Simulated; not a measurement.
# The hydrogen on a lattice site H_S in MgS (Fm-3m) at charge −1

One charge state (−1) of a hydrogen on a lattice site in MgS (Fm-3m), run in a cell of 54 host atoms with 1 S taken out and 1 H put in.

Program: an electronic-structure code. Level of theory: plane-wave PAW DFT, PBEsol; relaxation and single points of a defect supercell at fixed charge in a uniform background. Results are calculated unless marked as measured.

## Step 1: Starting point

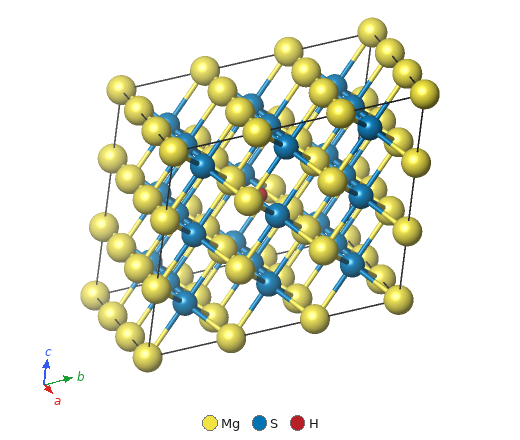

The starting structure, seen slightly off an axis (magnesium yellow, sulfur blue, hydrogen red). Bonds to atoms that aren't drawn are left out. Some periodic images of atoms are drawn too.

The cell holds 54 atoms: 27 Mg, 26 S and 1 H. Cell: a = 10.992 Å, b = 10.992 Å, c = 10.992 Å, α = 60.0°, β = 60.0°, γ = 60.0°. It derives from MgS (space group Fm-3m). Nearest the centre at fractional (0.500, 0.500, 0.500): H28 at 0.00 Å, Mg51 at 2.59 Å, Mg47 at 2.59 Å, Mg35 at 2.59 Å, Mg45 at 2.59 Å, Mg29 at 2.59 Å, Mg33 at 2.59 Å, S26 at 3.66 Å. The cell carries charge −1.

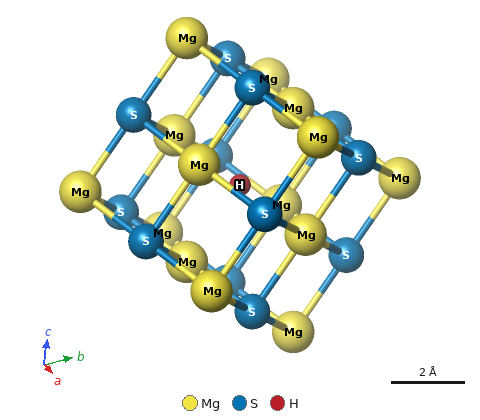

The atoms within 5 Å of the centre.

Coordinates:

```xyz
54
Lattice="0.0000 7.7729 7.7729 7.7729 0.0000 7.7729 7.7729 7.7729 0.0000" Properties=species:S:1:pos:R:3 pbc="T T T"
Mg    0.0000    0.0000    0.0000
S     2.5910    2.5910    2.5910
Mg    2.5910    2.5910    0.0000
S     5.1819    5.1819    2.5910
Mg    5.1819    5.1819    0.0000
S     7.7729    7.7729    2.5910
Mg    2.5910    0.0000    2.5910
S     5.1819    2.5910    5.1819
Mg    5.1819    2.5910    2.5910
S     7.7729    5.1819    5.1819
Mg    7.7729    5.1819    2.5910
S    10.3638    7.7729    5.1819
Mg    5.1819    0.0000    5.1819
S     7.7729    2.5910    7.7729
Mg    7.7729    2.5910    5.1819
S    10.3638    5.1819    7.7729
Mg   10.3638    5.1819    5.1819
S    12.9548    7.7729    7.7729
Mg    0.0000    2.5910    2.5910
S     2.5910    5.1819    5.1819
Mg    2.5910    5.1819    2.5910
S     5.1819    7.7729    5.1819
Mg    5.1819    7.7729    2.5910
S     7.7729   10.3638    5.1819
Mg    2.5910    2.5910    5.1819
S     5.1819    5.1819    7.7729
Mg    5.1819    5.1819    5.1819
H     7.7729    7.7729    7.7729
Mg    7.7729    7.7729    5.1819
S    10.3638   10.3638    7.7729
Mg    5.1819    2.5910    7.7729
S     7.7729    5.1819   10.3638
Mg    7.7729    5.1819    7.7729
S    10.3638    7.7729   10.3638
Mg   10.3638    7.7729    7.7729
S    12.9548   10.3638   10.3638
Mg    0.0000    5.1819    5.1819
S     2.5910    7.7729    7.7729
Mg    2.5910    7.7729    5.1819
S     5.1819   10.3638    7.7729
Mg    5.1819   10.3638    5.1819
S     7.7729   12.9548    7.7729
Mg    2.5910    5.1819    7.7729
S     5.1819    7.7729   10.3638
Mg    5.1819    7.7729    7.7729
S     7.7729   10.3638   10.3638
Mg    7.7729   10.3638    7.7729
S    10.3638   12.9548   10.3638
Mg    5.1819    5.1819   10.3638
S     7.7729    7.7729   12.9548
Mg    7.7729    7.7729   10.3638
S    10.3638   10.3638   12.9548
Mg   10.3638   10.3638   10.3638
S    12.9548   12.9548   12.9548
```

Known beforehand: the electronic dielectric constant, 5.53, and the static one, 14.81, from a response run on this crystal (DFPT, PBEsol) at that run's own cell.

The cell's shortest repeat is 11.0 Å.

## Step 2: Relaxing the atoms, PBEsol

Random displacements of about 0.05 Å break the site symmetry at the start, so that the relaxation can reach a distorted minimum if there is one. Forces are taken at one point at (¼, ¼, ¼). The cell holds 1 electron more than the neutral one, with a uniform background that keeps it neutral on the whole.

qm1.relax/input.yaml

```yaml
crystal:
  lattice:
    - [0.0, 2.59095128, 2.59095128]
    - [2.59095128, 0.0, 2.59095128]
    - [2.59095128, 2.59095128, 0.0]
  atoms:
    - { symbol: Mg, position: [0.0, 0.0, 0.0] }
    - { symbol: S, position: [0.5, 0.5, 0.5] }
  supercell: [3, 3, 3]
  defects: [{ substitution: { at: 27, symbol: H } }]
total_charge: -1
basis:
  ecutwfc: 420
  xc_grid: 2
hamiltonian:
  xc: pbesol
kpoints:
  mp_grid: { grid: [1, 1, 1], shift: [0.25, 0.25, 0.25] }
scf:
  occupations: { method: fixed }
  max_iter: 100
output:
  forces: true
  charged_corrections: { epsilon: 5.53, static_epsilon: 14.81 }
relax:
  f_tol: 0.02
  max_steps: 80
  random_displacement: { amplitude: 0.05, seed: 3833 }
checkpoint:
  write: "../qm1.relax.run"
  compress: false
  write_wavefunctions: true
  write_every: 100000
```

Started as:

```sh
$ dft run input.yaml --threads 4 --pin off --max-ram 7536MiB --backend cpu --events-out ev --progress --plain --runs-dir out
```

Numbers of over 12 decimals in the logs are rounded to 6 here.

What it wrote:

```text
[... repeated set-up lines and file paths are left out, and long positions are rounded to six places ...]
Engine: dft, aarch64-unknown-linux-gnu
Pseudopotentials: kind: paw
Pseudopotential: Mg, paw, valence charge 10, recommended cutoff 420 eV (normal), Mg.paw
Pseudopotential: S, paw, valence charge 6, recommended cutoff 420 eV (normal), S.paw
Pseudopotential: H, paw, valence charge 1, recommended cutoff 420 eV (normal), H.paw
Functional definition: PBEsol
  exchange = pbesol_x
  correlation = pbesol_c
Crystal: 54 atoms, lattice volume = 939.229 Å³
Basis set: ecut = 420 eV, 18197 PW (Γ), exchange–correlation on 150×150×150 points (8 copies of the dense FFT grid, shifted against one another)
Bands: 268, of which v1, the nominal top of the filled ones, is band 214 counted from 1 (213 counted from 0)
Symmetry: 1 space group operations
k-points: 1
Non-local potential: Mg, projectors of the file, l = 0: 3, l = 1: 2, l = 2: 1
Non-local potential: S, projectors of the file, l = 0: 2, l = 1: 2, l = 2: 2
Non-local potential: H, projectors of the file, l = 0: 2, l = 1: 1
PAW form: soft (Blöchl's): semilocal exchange-correlation on the pseudo side does not see the compensation charge
PAW frozen core: Mg, regenerated for the run's functional, and the local potential with it (the file was generated under x = pbe(κ = 0.804, μ = 0.219515), c = pbe(β = 0.066725))
PAW frozen core: S, regenerated for the run's functional, and the local potential with it (the file was generated under x = pbe(κ = 0.804, μ = 0.219515), c = pbe(β = 0.066725))
PAW one-centre angular grid: Mg, 110 points (default); XC on 64 Gauss nodes
PAW one-centre angular grid: S, 110 points (default); XC on 64 Gauss nodes
PAW one-centre angular grid: H, 110 points (default); XC on 64 Gauss nodes
Initial density: superposition of atomic densities (neutral atoms scaled as one to the charged cell's electrons: chi_scale 0, normalization atom), corrected by the library's trained network
Initial wavefunctions: pseudopotential atomic-orbital guess
Functional: x = pbesol(κ = 0.804, μ = 0.123457), c = pbesol(β = 0.046)
SCF iter   1: F=—  HF=-74711.058917 eV  |F-HF|=—  |Δ(HF+E_count)|=         —  Δρ=8.05e-3  dr2=8.93e-1  ethr=1.77e-3  ⟨swp⟩=6.0  Hψ=920  notcnv=0  defer=48
preconditioner: auto → Resta (q_TF=auto, 2.393 Å⁻¹)  ε∞=3.9  [insulator: Δε(μ)=0.314 eV  Ē_g=10.417 eV  n_scr=228 (ndim 8)  ℏωp=17.6 eV  f_vac=0.000  ε∞_Penn≈3.9]
SCF iter   2: F=—  HF=-74710.853155 eV  |F-HF|=—  |Δ(HF+E_count)|=   2.06e-1  Δρ=3.61e-3  dr2=1.24e-1  ethr=2.09e-4  ⟨swp⟩=4.0  Hψ=478  notcnv=0  defer=52
SCF iter   3: F=—  HF=-74710.823280 eV  |F-HF|=—  |Δ(HF+E_count)|=   2.99e-2  Δρ=1.09e-3  dr2=1.75e-2  ethr=2.89e-5  ⟨swp⟩=2.0  Hψ=304  notcnv=0  defer=52
SCF iter   4: F=—  HF=-74710.820834 eV  |F-HF|=—  |Δ(HF+E_count)|=   2.45e-3  Δρ=2.45e-4  dr2=9.74e-4  ethr=4.08e-6  ⟨swp⟩=2.0  Hψ=304  notcnv=0  defer=52
SCF iter   5: F=—  HF=-74710.820405 eV  |F-HF|=—  |Δ(HF+E_count)|=   4.28e-4  Δρ=6.90e-5  dr2=4.76e-5  ethr=2.27e-7  ⟨swp⟩=3.0  Hψ=461  notcnv=0  defer=52
SCF iter   6: F=-74710.820404 eV  HF=-74710.820405 eV  |F-HF|=2.93e-7  |Δ(HF+E_count)|=   7.01e-7  Δρ=1.22e-5  dr2=1.76e-6  ethr=2.34e-9  ⟨swp⟩=6.0  Hψ=797  notcnv=0
SCF 1 converged in 6 iterations: F = -74710.820404 eV  dr2 = 1.76e-6
  greatest PAW one-centre occupation: 1.000 electrons in one spin orbital (limit 2), on the Mg atom at site 0 (counted from 0), in its partial waves of l = 0
relax step   1: F+E_penalty+E_count = -74710.82040429 eV  Δ(F+E_penalty+E_count) = +0.000e0 eV  max|allowed force component| = 4.916e-1 eV/Å  Δτ_max = 0.0000 Å  (6 SCF iters, dr2 threshold 1.00e-5 eV, accepted)
[... the SCF cycles and remarks between the steps are left out from here to the last step ...]
relax step   2: F+E_penalty+E_count = -74711.22526704 eV  Δ(F+E_penalty+E_count) = -4.049e-1 eV  max|allowed force component| = 2.257e-1 eV/Å  Δτ_max = 0.1223 Å  (6 SCF iters, dr2 threshold 1.51e-5 eV, accepted)
relax step   3: F+E_penalty+E_count = -74711.41600470 eV  Δ(F+E_penalty+E_count) = -1.907e-1 eV  max|allowed force component| = 4.190e-1 eV/Å  Δτ_max = 0.1950 Å  (6 SCF iters, dr2 threshold 3.18e-6 eV, accepted)
relax step   4: F+E_penalty+E_count = -74711.65062418 eV  Δ(F+E_penalty+E_count) = -2.346e-1 eV  max|allowed force component| = 5.748e-1 eV/Å  Δτ_max = 0.1961 Å  (5 SCF iters, dr2 threshold 3.70e-5 eV, accepted)
relax step   5: F+E_penalty+E_count = -74711.91415442 eV  Δ(F+E_penalty+E_count) = -2.635e-1 eV  max|allowed force component| = 5.754e-1 eV/Å  Δτ_max = 0.1950 Å  (4 SCF iters, dr2 threshold 1.00e-4 eV, accepted)
relax step   6: F+E_penalty+E_count = -74712.16286083 eV  Δ(F+E_penalty+E_count) = -2.487e-1 eV  max|allowed force component| = 4.495e-1 eV/Å  Δτ_max = 0.1951 Å  (4 SCF iters, dr2 threshold 1.00e-4 eV, accepted)
relax step   7: F+E_penalty+E_count = -74712.30934422 eV  Δ(F+E_penalty+E_count) = -1.465e-1 eV  max|allowed force component| = 2.132e-1 eV/Å  Δτ_max = 0.1950 Å  (4 SCF iters, dr2 threshold 1.00e-4 eV, accepted)
relax step   8: F+E_penalty+E_count = -74712.36169686 eV  Δ(F+E_penalty+E_count) = -5.235e-2 eV  max|allowed force component| = 5.349e-2 eV/Å  Δτ_max = 0.1948 Å  (5 SCF iters, dr2 threshold 1.02e-5 eV, accepted)
relax step   9: F+E_penalty+E_count = -74712.36289481 eV  Δ(F+E_penalty+E_count) = -1.198e-3 eV  max|allowed force component| = 6.947e-2 eV/Å  Δτ_max = 0.0491 Å  (6 SCF iters, accepted)
relax step  10: F+E_penalty+E_count = -74712.36682998 eV  Δ(F+E_penalty+E_count) = -3.935e-3 eV  max|allowed force component| = 8.195e-2 eV/Å  Δτ_max = 0.0581 Å  (6 SCF iters, accepted)
relax step  11: F+E_penalty+E_count = -74712.37094344 eV  Δ(F+E_penalty+E_count) = -4.113e-3 eV  max|allowed force component| = 1.870e-2 eV/Å  Δτ_max = 0.0281 Å  (4 SCF iters, dr2 threshold 6.72e-6 eV, accepted)
iter 1 solved again at ethr=2.84e-10 eV; its pass at ethr=3.10e-3 eV (dr2=1.21e-6 eV) is discarded
SCF iter   1: F=—  HF=-74712.370837 eV  |F-HF|=—  |Δ(HF+E_count)|=         —  Δρ=1.02e-5  dr2=1.21e-6  ethr=2.84e-10  ⟨swp⟩=1.0  Hψ=651  notcnv=0  defer=51
SCF iter   2: F=—  HF=-74712.370944 eV  |F-HF|=—  |Δ(HF+E_count)|=   1.06e-4  Δρ=6.18e-6  dr2=4.92e-7  ethr=2.83e-10  ⟨swp⟩=2.0  Hψ=300  notcnv=0  defer=51
SCF iter   3: F=-74712.370944 eV  HF=-74712.370944 eV  |F-HF|=5.69e-9  |Δ(HF+E_count)|=   2.45e-8  Δρ=1.07e-6  dr2=1.61e-8  ethr=2.34e-11  ⟨swp⟩=2.0  Hψ=856  notcnv=0
SCF 12 converged in 3 iterations: F = -74712.370944 eV  dr2 = 1.61e-8
relax step  12: F+E_penalty+E_count = -74712.37094365 eV  Δ(F+E_penalty+E_count) = -2.020e-7 eV  max|allowed force component| = 1.863e-2 eV/Å  Δτ_max = 0.0000 Å  (3 SCF iters, accepted)
NSCF: frozen V_eff on 1 k-points
the band table was solved once a step of the walk had ended and its energy, with any forces and stress, was formed, with the checks that follow a solve (1139 applications of the Hamiltonian). They found nothing against the state; [...]
SCF converged after 3 iterations
Free energy (F): -74712.370944 eV
Harris-Foulkes:  -74712.370944 eV  (|F-HF|=5.69e-9)
Internal energy: -74712.370944 eV  (E = F + TS)
E sigma→0 (E₀):  -74712.370944 eV
Fermi energy:    8.461217 eV
--- Per-component energies (eV) ---
  E_band       = -8945.276775
  E_kinetic    = 4924.212049
  E_local      = -44997.402528  (includes V_loc(G=0)·N_el)
  E_nonlocal   = 3329.191394
  E_hartree    = 16010.759353
  E_xc         = -3334.636281
  E_vxc        = -3356.587865  (∫ρ·V_xc dr)
  E_paw        = -22790.101033  (= ΣΔE_a)
  E_vpaw       = -866.205683  (= ΣTr[D̂ρ^β])
  E_aug_tail   = -0.001291  (compensation charges beyond the density's cutoff)
  E_ewald      = -27857.592570
  E_core_change = 3.199963  (= ΣΔE_core)
  E_smearing   = -0.000000  (= −TS)
  E_closure    = 0.000000  (closes the sum)
  E_deformation_potential = -13.449418  (in the stress; not in F)
  Σ components = -74712.370944   (vs F -74712.370944, Δ=0.00e0)
--- Forces (eV/Å), atoms counted from 1 ---
  atom   1  Mg     0.00211283    -0.00180113     0.00342345
  atom   2  S      0.00164091     0.00325081     0.00117055
  [... 25 atoms left out ...]
  atom  28  H     -0.00757939     0.01201592    -0.01457324
  atom  29  Mg    -0.01276558    -0.00743897     0.00748375
  [... 3 atoms left out ...]
  atom  33  Mg    -0.00218741     0.00882464    -0.00550094
  [... 1 atom left out ...]
  atom  35  Mg    -0.00405893    -0.00241062     0.00645582
  [... 4 atoms left out ...]
  atom  40  S     -0.00153467    -0.00031794     0.00109949
  [... 3 atoms left out ...]
  atom  44  S      0.00142462    -0.00041399     0.00172585
  atom  45  Mg     0.00719688    -0.00310836    -0.01134246
  atom  46  S     -0.00129723     0.00781209     0.00628502
  atom  47  Mg     0.00181587    -0.01863452     0.00483195
  [... 3 atoms left out ...]
  atom  51  Mg     0.00504799     0.00035289     0.00201641
  [... 3 atoms left out ...]
  max |Σ_I F_I| component: 9.03e-6 eV/Å
--- Charged-cell corrections in eV (Makov–Payne, q = -1.000 e, ε = 14.810) ---
  F (periodic)     = -74712.370944  (uncorrected; the corrections below are reported, never added to it)
  E_corr1          = +0.143378  (monopole, q²α_M/2εL)
  F Makov-Payne    = -74712.227566  (F + E_corr1; no measured alignment; for a localised charge, not one spread in a band: unchecked)
  no potential alignment in this run, which stands beside a crystal: run the host's input off dft write-host-input, and read the two finished runs by dft place-levels (neither reads a slab, a wire or a sheet, whose cell leaves a vacuum)
--- Band table (eV) ---
  k-point 0: bands = ["-68.1798", "-68.1501", "-68.1500", "-68.1495", [... 260 left out ...] "13.6599", "13.6737", "13.7666", "13.7671"]
--- Relaxed structure (12 steps of the walk, 12 accepted, 0 SCFs on fresh bases) ---
  F+E_penalty+E_count = -74712.37094365 eV   max|allowed force component| = 1.863e-2 eV/Å
  atoms:
    - { symbol: Mg, position: [-0.000284, -0.000996, 0.000449] }
    - { symbol: S, position: [0.165911, 0.165293, 0.166559] }
    [... 25 atoms left out ...]
    - { symbol: H, position: [0.550414, 0.550592, 0.551125] }
    - { symbol: Mg, position: [0.344877, 0.344278, 0.644811] }
    [... 3 atoms left out ...]
    - { symbol: Mg, position: [0.344908, 0.643287, 0.345510] }
    [... 1 atom left out ...]
    - { symbol: Mg, position: [0.351973, 0.655924, 0.657235] }
    [... 4 atoms left out ...]
    - { symbol: S, position: [0.827676, 0.169846, 0.500855] }
    [... 3 atoms left out ...]
    - { symbol: S, position: [0.827657, 0.499456, 0.171218] }
    - { symbol: Mg, position: [0.644007, 0.344361, 0.345564] }
    - { symbol: S, position: [0.840723, 0.498428, 0.499701] }
    - { symbol: Mg, position: [0.656606, 0.351249, 0.657336] }
    [... 3 atoms left out ...]
    - { symbol: Mg, position: [0.656301, 0.655763, 0.352786] }
    [... 3 atoms left out ...]
```

Elapsed: 81 s, on 4 threads of Arm Neoverse V2, shared host; peak memory 1.6 GiB; 5.1 min of CPU time.

Step by step:

| step | energy less that of the first step (eV) | largest force component (eV/Å) |
| --- | --- | --- |
| 1 | 0.0000 | 0.4916 |
| 2 | -0.4049 | 0.2257 |
| 3 | -0.5956 | 0.4190 |
| 4 | -0.8302 | 0.5748 |
| 5 | -1.0938 | 0.5754 |
| 6 | -1.3425 | 0.4495 |
| 7 | -1.4889 | 0.2132 |
| 8 | -1.5413 | 0.0535 |
| 9 | -1.5425 | 0.0695 |
| 10 | -1.5464 | 0.0820 |
| 11 | -1.5505 | 0.0187 |
| 12 | -1.5505 | 0.0186 |

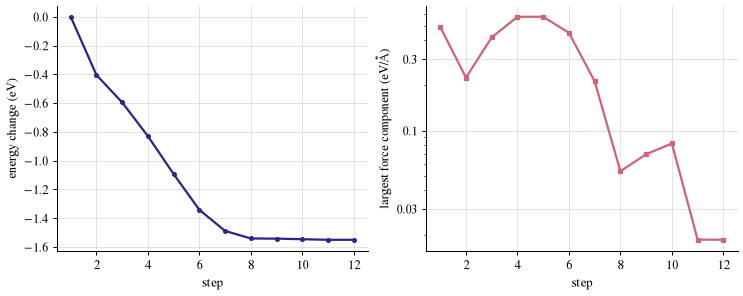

Energy and largest force along the relaxation.

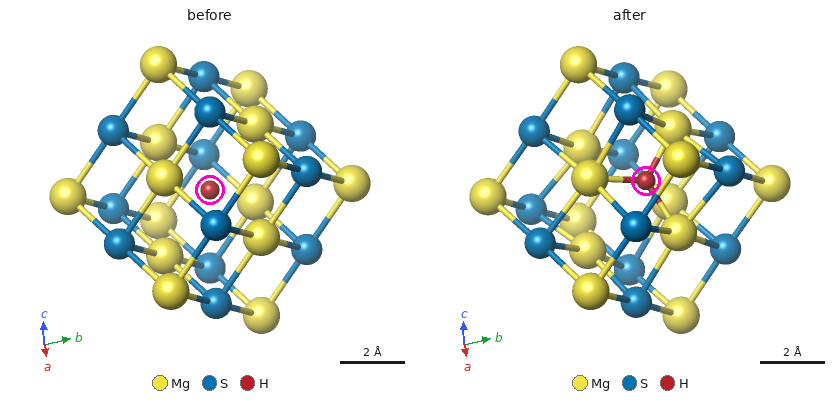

Before and after: the atoms that start within 5 Å of the centre. H28, which moves most, is ringed if it is among them.

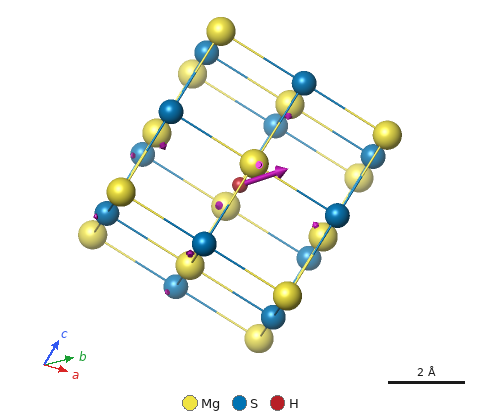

Displacements in the relaxation from the typed sites near the centre, scaled, the mean shift taken out; the longest in the cell stands for 1.36 Å.

The atoms that moved most (Å, from the sites as typed, ahead of the random displacement, the mean shift of all atoms taken out):

| atom | dx | dy | dz | length |
| --- | --- | --- | --- | --- |
| H28 | 0.787 | 0.781 | 0.787 | 1.359 |
| Mg33 | -0.091 | 0.176 | -0.090 | 0.218 |
| Mg45 | 0.177 | -0.090 | -0.089 | 0.218 |
| Mg29 | -0.088 | -0.089 | 0.176 | 0.216 |
| Mg51 | 0.063 | 0.062 | -0.164 | 0.186 |
| Mg35 | -0.160 | 0.063 | 0.063 | 0.183 |
| Mg47 | 0.063 | -0.159 | 0.063 | 0.182 |
| S26 | -0.078 | -0.078 | -0.044 | 0.119 |

The largest force component ends at 0.0186 eV/Å, within the tolerance of 0.02 eV/Å. The energy fell by 1.55 eV, counted from the randomly displaced start.

Neighbours of H28 at the end:

| atom | distance (Å) |
| --- | --- |
| Mg51 | 1.932 |
| Mg35 | 1.934 |
| Mg47 | 1.943 |
| S34 | 2.741 |
| S30 | 2.743 |
| S46 | 2.743 |
| Mg53 | 3.100 |
| Mg33 | 3.428 |
| Mg45 | 3.431 |
| Mg29 | 3.431 |

(Continued in part 2 of 2.)

[Logs are printed without paths, hosts, clocks, repeated set-up lines and the standing remarks that a program may print on its own settings, such as how far it seeks lower states.]

[Hosts, paths, dates, database ids (printed as entryN), source tags and the programs' standing remarks are cut or masked in the printed files.]

[A defect's name tells the site on which it was built; relaxed atoms can leave that site.]

[For some hosts the program warned that the k-mesh of the response run may be too coarse for force constants and the static dielectric constant; such warnings are not shown here.]
